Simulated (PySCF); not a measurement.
# CAM-B3LYP/def2-TZVP (core potential) run of RbNa (SMILES [Na][Rb])

What is the energy change on altering one bond length of RbNa at CAM-B3LYP/def2-TZVP (core potential)? The job is set up through a Python script.

The results are computed with PySCF 2.14.0.

4 further runs of the same task are left out: 1 that didn't finish, 3 set aside as unsound or not needed.

**Experimental background.**

For ²³Na⁸⁷Rb in its X ¹Σ⁺ ground state, two-photon Raman (STIRAP) spectroscopy of ultracold molecules at 335.2 G gives binding energies of 149.20997 ± 0.00009 THz for v = 0, J = 0 and 146.03718 ± 0.00009 THz for v = 1, J = 0 [1]. Both are measured from separated Na and Rb atoms, each in F = 1, M_F = 1 at that field, and the wavelength meter sets the uncertainty [1]. Their difference puts the first vibrational interval at 3.17279 THz.

Microwave and Raman spectra of the same species give a v = 0 rotational constant of 2.0896628 ± 0.0000004 GHz [1]. The hyperfine fit yields nuclear quadrupole couplings (eqQ) of −3.048 ± 0.013 MHz for ⁸⁷Rb and −0.139 ± 0.040 MHz for ²³Na, and a scalar nuclear spin–spin coupling c₄ of 6.56 ± 0.23 kHz, with the very small constants c_Na, c_Rb and c₃ held at literature values [1]. A static calculation at the potential minimum should give a well depth larger than the v = 0 binding energy by the zero-point energy, roughly 1.6 THz, and a rotational constant slightly above the v = 0 value.

Sources

[1] "High-resolution Internal State Control of Ultracold $^{23}$Na$^{87}$Rb Molecules" (2018, arXiv:1801.00108)

This is context; the session makes no direct comparison.

### Step 1. The system as given

RbNa has 2 atoms, charge 0, and is taken as a singlet. SMILES: `[Na][Rb]`. Geometry: a GFN2-xTB relaxation, a rough one for these elements and not checked as a minimum.

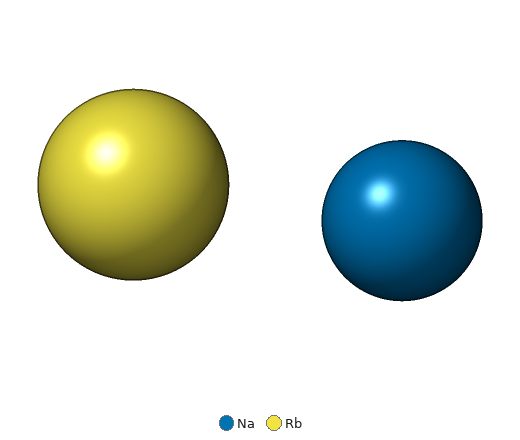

Viewed from a chosen angle; sodium blue, rubidium yellow.

### Step 2. The energy at CAM-B3LYP/def2-TZVP (core potential)

The input, input.py:

```python
from pyscf import gto, dft

mol = gto.Mole()
mol.atom = 'Na 0.000000 0.000000 0.000000; Rb 0.000000 0.000000 3.278080'
mol.verbose = 3
mol.basis = 'def2-tzvp'
mol.max_memory = 1860
mol.ecp = {'Rb': 'def2-svp'}
mol.charge = 0
mol.build()

mf = dft.RKS(mol)
mf.xc = 'cam-b3lyp'
mf.grids.level = 5
mf.conv_tol = 1e-10
mf.kernel()
if not mf.converged:
    mf = mf.newton().run(mf.mo_coeff, mf.mo_occ)

e_tot = mf.e_tot
print('Final energy', e_tot)
```

Launch:

```
$ OMP_NUM_THREADS=1 python input.py
```

The program printed:

```text
converged SCF energy = -186.344671483484
Final energy -186.34467148348392
```

Wall time 6.6 s (1 thread of Arm Neoverse V1, shared host); peak memory 0.3 GiB.

### Step 3. The distorted shape at the same level

The input, job.py:

```python
from pyscf import gto, dft

molecule = gto.Mole()
molecule.atom = '''
Na     0.000000     0.000000    -7.433653
Rb     0.000000     0.000000     6.194673
'''
molecule.max_memory = 1860
molecule.unit = 'bohr'
molecule.basis = 'def2-tzvp'
molecule.ecp = {'Rb': 'def2-svp'}
molecule.verbose = 3
molecule.build()

mf = dft.RKS(molecule)
mf.xc = 'cam-b3lyp'
mf.grids.level = 5
mf.conv_tol = 1e-10
mf.kernel()
if not mf.converged:
    mf = mf.newton().run(mf.mo_coeff, mf.mo_occ)

etot = mf.e_tot
print('Final energy', etot)
```

Launch:

```
$ OMP_NUM_THREADS=1 python job.py
```

The program printed:

```text
converged SCF energy = -186.306700516218
Final energy -186.30670051621794
```

Wall time 9.6 s (1 thread of Arm Neoverse V1, shared host); peak memory 0.3 GiB.

### Step 4. Summary of results

At CAM-B3LYP/def2-TZVP (core potential):

| quantity | value |
| --- | --- |
| first shape: total energy | -186.34467 Eh |
| first shape: dipole moment | 3.35 D |
| first shape: HOMO energy | -3.95 eV |
| first shape: LUMO energy | -0.68 eV |
| first shape: HOMO–LUMO gap | 3.27 eV |
| distorted shape: total energy | -186.30670 Eh |
| distorted shape: dipole moment | 5.88 D |
| distorted shape: HOMO energy | -3.18 eV |
| distorted shape: LUMO energy | -1.67 eV |
| distorted shape: HOMO–LUMO gap | 1.51 eV |
| energy change with the Na1–Rb2 bond stretched from 3.278 to 7.212 Å | 1.033 eV |

In words: One bond (distorted shape) is far stretched, which a spin-restricted single reference describes badly; a broken-symmetry solution may lie lower. With the Na1–Rb2 bond stretched from 3.278 to 7.212 Å the energy rises by 1.03 eV (24 kcal/mol). The first shape isn't relaxed at this level, so the change isn't measured from a minimum. A restricted reference can't describe the breaking bond well at this length.
